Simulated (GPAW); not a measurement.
## KMnF3: moments or none

Aim: find out whether KMnF3 carries moments when they start parallel, and what they gain.

Main program and level: GPAW 26.7.0; revPBE with U = 2.4 eV on Mn d; plane waves with GPAW's PAW setups, scalar-relativistic.

## (1) Set-up

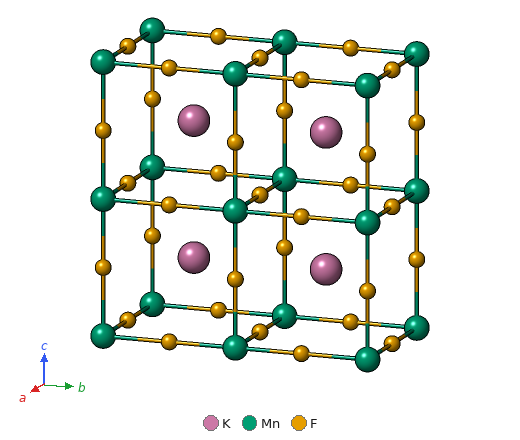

The cell as given, slightly off an axis (potassium pink, manganese teal, fluorine orange). 1×2×2 cells are drawn. Some periodic images of atoms are drawn too.

## (2) Run 1 (ferro +)

The parallel start comes first: it fits the smallest cell, keeps the most symmetry and shows whether parallel moments form. A Hubbard U of customary size acts on the open shell; it was not fitted to this crystal.

order1.py

```python
import json
import numpy as np
from ase import Atoms
from ase.parallel import paropen, parprint
from gpaw import GPAW

atoms = Atoms(['K', 'Mn', 'F', 'F', 'F'],
    cell=[[4.1893, 0.0, 0.0],
         [0.0, 4.1893, 0.0],
         [0.0, 0.0, 4.1893]],
    scaled_positions=[[0.5, 0.5, 0.5],
         [0.0, 0.0, 0.0],
         [0.5, 0.0, 0.0],
         [0.0, 0.5, 0.0],
         [0.0, 0.0, 0.5]],
    pbc=True,
    magmoms=[0.0, 4.5, 0.0, 0.0, 0.0])
atoms.calc = GPAW(mode={'name': 'pw', 'ecut': 700},
    xc='revPBE',
    kpts={'size': (6, 6, 6), 'gamma': True},
    occupations={'name': 'fermi-dirac', 'width': 0.02},
    convergence={'density': 1e-05, 'energy': 1e-05},
    maxiter=200,
    setups={'Mn': ':d,2.4'},
    symmetry={'tolerance': 1e-4},
    txt='order1.txt')
e = atoms.get_potential_energy(force_consistent=True)
res = {'free_energy': e, 'energy_sigma0': atoms.get_potential_energy(), 'fermi_energy': atoms.calc.get_fermi_level()}
res['moments'] = atoms.get_magnetic_moments().tolist()
res['total'] = atoms.get_magnetic_moment()
parprint('site moments (muB):', np.round(res['moments'], 3))
parprint(f"total moment: {res['total']:.3f} muB")
parprint(f'free energy: {e:.6f} eV')
atoms.calc.write('order1.gpw')
with paropen('results.json', 'w') as f:
    json.dump(res, f)
```

On the command line:

```
$ OMP_NUM_THREADS=1 mpirun -n 2 gpaw python order1.py > order1.log
```

Numbers of over 12 decimals in the logs are rounded to 6 here.

Output:

```text
site moments (muB): [0.    4.554 0.049 0.049 0.049]
total moment: 5.000 muB
free energy: -27.623981 eV

--- order1.txt ---
Input parameters:
  mode=PW(ecut=700),
  convergence={'density': 1e-05, 'energy': 1e-05},
  kpts=MonkhorstPack(size=(6, 6, 6), gamma=True),
  maxiter=200,
  occupations=Occupations(name='fermi-dirac', width=0.02),
  setups={'Mn': ':d,2.4'},
  symmetry=Symmetry(tolerance=0.0001),
  xc=XC(name='revPBE')

Diagonalizing LCAO Hamiltonian
Converting LCAO to pw mode
    .---------.
   /|         |
  / |         |
 *  |         |
 |  |  K      |
 |  .---------.
 F /         /
 |/         /
 Mn---F----*

Atoms  # Å, Bohr magnetons
|   | symbol |        x |        y |        z |    initial magnetic moments |
|---|--------|----------|----------|----------|-----------------------------|
| 0 |      K | 2.094650 | 2.094650 | 2.094650 | ( 0.0000,  0.0000,  0.0000) |
| 1 |     Mn | 0.000000 | 0.000000 | 0.000000 | ( 0.0000,  0.0000,  4.5000) |
| 2 |      F | 2.094650 | 0.000000 | 0.000000 | ( 0.0000,  0.0000,  0.0000) |
| 3 |      F | 0.000000 | 2.094650 | 0.000000 | ( 0.0000,  0.0000,  0.0000) |
| 4 |      F | 0.000000 | 0.000000 | 2.094650 | ( 0.0000,  0.0000,  0.0000) |

Unit cell  # Å
| periodic |        x |        y |        z |  lengths |    angles |
|----------|----------|----------|----------|----------|-----------|
|      yes | 4.189300 | 0.000000 | 0.000000 | 4.189300 | 90.000000 |
|      yes | 0.000000 | 4.189300 | 0.000000 | 4.189300 | 90.000000 |
|      yes | 0.000000 | 0.000000 | 4.189300 | 4.189300 | 90.000000 |

Number of symmetries: 48

BZ-sampling:
  Number of BZ points: 216
  Number of IBZ points: 20

  Monkhorst-Pack size: [6, 6, 6]
  Monkhorst-Pack shift: [0.083333, 0.083333, 0.083333]

K-points  # in reciprocal-cell coordinates
|     |                                coordinates |     weight |
|-----|--------------------------------------------|------------|
|   0 | (  0.00000000,   0.00000000,   0.00000000) | 0.00462963 |
|   1 | (  0.16666667,   0.00000000,   0.00000000) | 0.02777778 |
|   2 | (  0.16666667,   0.16666667,   0.00000000) | 0.05555556 |
|   3 | (  0.16666667,   0.16666667,   0.16666667) | 0.03703704 |
|   4 | (  0.33333333,   0.00000000,   0.00000000) | 0.02777778 |
|   5 | (  0.33333333,   0.16666667,   0.00000000) | 0.11111111 |
|   6 | (  0.33333333,   0.16666667,   0.16666667) | 0.11111111 |
|   7 | (  0.33333333,   0.33333333,   0.00000000) | 0.05555556 |
|   8 | (  0.33333333,   0.33333333,   0.16666667) | 0.11111111 |
|   9 | (  0.33333333,   0.33333333,   0.33333333) | 0.03703704 |
| ... |                                            |            |
|  19 | (  0.50000000,   0.50000000,   0.50000000) | 0.00462963 |

Plane wave coefficients: 3136
Cutoff: 700.0 eV

Spin-components: 2 (collinear spins)
Bands:           30
Projectors:      26
Spin-degeneracy: 1
Datatype:        complex128

Parallelization:
  kpt:    2
  domain: 1
  band:   1

Density:
  Valence electrons: 45.0
  Components: 2
  Grid points: [27 27 27]
  Charge: 0.0  # |e|

Potential:
  Grid points: [27 27 27]

species:
  K:
    name:    Potassium
    Z:       19.0
    valence: 9
    core:    10
    charge:  0.0  # [|e|]
    compensation charges:
      type: gauss
      rc: 0.35  # [Å]
      lmax: 2
    cutoffs:
      filter: 1.91  # [Å]
      core: 1.27  # [Å]
    projectors
    | kind |    occ | energy [eV] | rcut [Å] |
    |------|--------|-------------|----------|
    |   3s |  2.000 |     -35.397 |    1.122 |
    |   4s |  1.000 |      -2.275 |    1.122 |
    |   3p |  6.000 |     -18.838 |    1.106 |
    |    p |        |       8.373 |    1.106 |
    |    d |        |       0.000 |    0.937 |

    Using partial waves for K as LCAO basis

  Mn:
    name:    Manganese
    Z:       25.0
    valence: 15
    core:    10
    charge:  0.0  # [|e|]
    Hubbard: {U: 2.4,  # eV
              l: 2,
              scale: True}
    compensation charges:
      type: gauss
      rc: 0.38  # [Å]
      lmax: 2
    cutoffs:
      filter: 2.14  # [Å]
      core: 0.86  # [Å]
    projectors
    | kind |    occ | energy [eV] | rcut [Å] |
    |------|--------|-------------|----------|
    |   3s |  2.000 |     -85.913 |    1.275 |
    |   4s |  2.000 |      -5.050 |    1.275 |
    |   3p |  6.000 |     -54.598 |    1.281 |
    |   4p |  0.000 |      -1.347 |    1.281 |
    |   3d |  5.000 |      -6.716 |    1.138 |
    |    d |        |      20.495 |    1.138 |

    Using partial waves for Mn as LCAO basis

  F:
    name:    Fluorine
    Z:       9.0
    valence: 7
    core:    2
    charge:  0.0  # [|e|]
    compensation charges:
      type: gauss
      rc: 0.20  # [Å]
      lmax: 2
    cutoffs:
      filter: 1.14  # [Å]
      core: 0.74  # [Å]
    projectors
    | kind |    occ | energy [eV] | rcut [Å] |
    |------|--------|-------------|----------|
    |   2s |  2.000 |     -29.933 |    0.635 |
    |   2p |  5.000 |     -11.043 |    0.635 |
    |    s |        |      -2.721 |    0.635 |
    |    p |        |      16.168 |    0.635 |
    |    d |        |       0.000 |    0.635 |

    Using partial waves for F as LCAO basis

Reference energy: -56050.728071  # eV

eigensolver:
  PPCG
  Converge bands: occupied
  niter=2

density mixing:
  MSR1-Mixer
  Pratt-step length: 0.05
  Maximum mixing coefficient: 0.75
  Old densities: 10
  SVD Regularization: 0.005
  Good broyden scale: 1.0
  Trust region scale: 1.0
  Backstep threshold: 4.0
  History deletion threshold: 6.0
  Fourier metric: weight=20.0, sigma=0.015

occupation numbers:
  Fermi-Dirac:
    width: 0.0200  # eV

poisson solver:
  ecut: 5600.0  # eV

xc functional:
  name: revPBE with 2 nearest neighbor stencil

convergence criteria:
- Maximum integral of absolute [dens]ity change: 1e-05 electrons / valence electron
- Maximum [total energy] change in last 3 cyles: 1e-05 eV / valence electron
- Maximum integral of absolute [eigenst]ate change: 4e-08 eV^2 / valence electron
maximum number of iterations: 200

SCF iterations
|iter     |      energy | eigst |  dens |  magmom |
|---------|-------------|-------|-------|---------|
|iter:   1|       0s |  -28.686033 | -0.06 |       |  +4.5131|
|iter:   2|       7s |  -28.376825 | -1.86 | -1.07 |  +4.5374|
|iter:   3|      13s |  -27.545827 | -0.64 | -1.11 |  +4.8089|
|iter:   4|      19s |  -27.604402 | -2.66 | -1.61 |  +4.9175|
|iter:   5|      25s |  -27.623181 | -2.91 | -1.96 |  +4.9942|
|iter:   6|      32s |  -27.623891 | -4.44 | -2.71 |  +5.0014|
|iter:   7|      38s |  -27.623962 | -5.08 | -3.18 |  +5.0003|
|iter:   8|      44s |  -27.623980c| -6.02 | -3.60 |  +5.0002|
|iter:   9|      51s |  -27.623981c| -7.30 | -4.35 |  +5.0001|
|iter:  10|      57s |  -27.623981c| -7.93c| -4.76 |  +5.0000|
|iter:  11|      60s |  -27.623981c| -8.73c| -5.56c|  +5.0000|

Converged in 11 steps
Energy contributions relative to reference atoms: (reference = -56050.728071)

Energy contributions:
  Kinetic:          50.198016
  Coulomb:         -42.989285
  Zero:             -0.163192
  External:          0.000000
  Xc:              -34.669521
  Entropy:          -0.000000
  Spinorbit:         0.000000
  ----------------------------
  Free energy:     -27.623981
  Extrapolated:    -27.623981

dipole moment: (-34.050953, -34.050953, -34.050953)  # |e|*Ang

Total magnetic moment: (0.000000, 0.000000, 4.999992)

Local magnetic moments
|        x |        y |        z |
|----------|----------|----------|
| 0.000000 | 0.000000 | 0.000403 |  # K    0
| 0.000000 | 0.000000 | 4.553660 |  # Mn   1
| 0.000000 | 0.000000 | 0.049223 |  # F    2
| 0.000000 | 0.000000 | 0.049223 |  # F    3
| 0.000000 | 0.000000 | 0.049223 |  # F    4

Fermi level: 4.579
Eigenvalues  # (at kpt = [0.000, 0.000, 0.000])
| band index |      eig [eV] | occ [0-1] |      eig [eV] | occ [0-1] |
|------------|---------------|-----------|---------------|-----------|
|          0 |       -76.364 |     1.000 |       -71.192 |     1.000 |
|        ... |               |           |               |           |
|         15 |        -0.428 |     1.000 |        -0.336 |     1.000 |
|         16 |        -0.428 |     1.000 |        -0.336 |     1.000 |
|         17 |        -0.261 |     1.000 |        -0.165 |     1.000 |
|         18 |        -0.261 |     1.000 |        -0.165 |     1.000 |
|         19 |        -0.261 |     1.000 |        -0.165 |     1.000 |
|         20 |         1.139 |     1.000 |         7.049 |     0.000 |
|         21 |         1.139 |     1.000 |         7.893 |     0.000 |
|         22 |         1.139 |     1.000 |         7.893 |     0.000 |
|         23 |         1.659 |     1.000 |         7.893 |     0.000 |
|         24 |         1.659 |     1.000 |         8.678 |     0.000 |
|         25 |         6.388 |     0.000 |         8.678 |     0.000 |
|         26 |        12.740 |     0.000 |        10.308 |     0.000 |
|         27 |        15.463 |     0.000 |        10.308 |     0.000 |
|         28 |        15.463 |     0.000 |        12.599 |     0.000 |
|         29 |        15.463 |     0.000 |        14.397 |     0.000 |

Gap: 2.225 eV
Transition (v -> c):
  (s=0, k=19, n=24, [0.50, 0.50, 0.50]) -> (s=0, k=0, n=25, [0.00, 0.00, 0.00])
Direct/indirect transitions are different
Direct gap: 4.274 eV
Transition at: (s=0->1, k=16, n=24, [0.50, 0.50, 0.00])
```

Run time: 73 s. Hardware: 2 MPI ranks of Arm Neoverse N1, shared host; peak memory 0.49 GiB.

Spin moment in the augmentation sphere by atom:

```tsv
atom	spin moment in the augmentation sphere (μB)
K1	0.00
Mn2	4.55
F3	0.05
F4	0.05
F5	0.05
```

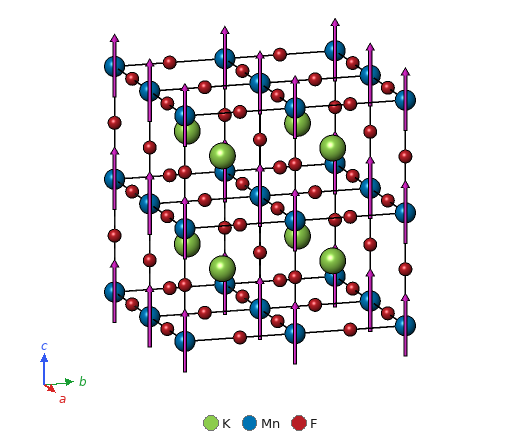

Spin moment in the augmentation sphere as arrows, the longest 4.55 μB. Up and down stand for the sign. Arrows give size and sign along the axis of quantisation, drawn up and down the page. 2×2×2 cells are drawn. Some periodic images of atoms are drawn too.

Numbers from this step:

```yaml
magnetization: 5.000 μB
final_state: ferromagnetic
```

After 11 cycles the largest moment stands at 4.55 μB.

[end of part 1 of 2]

[Logs and program files are shortened in this print: banners, set-up blocks, solver, clock and traceback lines can be left out without a mark of their own.]

[Logs are printed without paths, hosts, clocks, repeated set-up lines and the standing remarks that a program may print on its own settings, such as how far it seeks lower states.]

[Hosts, paths, dates, database ids (printed as entryN), source tags and the programs' standing remarks are cut or masked in the printed files.]

[Where a cell is said to come from a database of computed structures, the database is the Materials Project.]
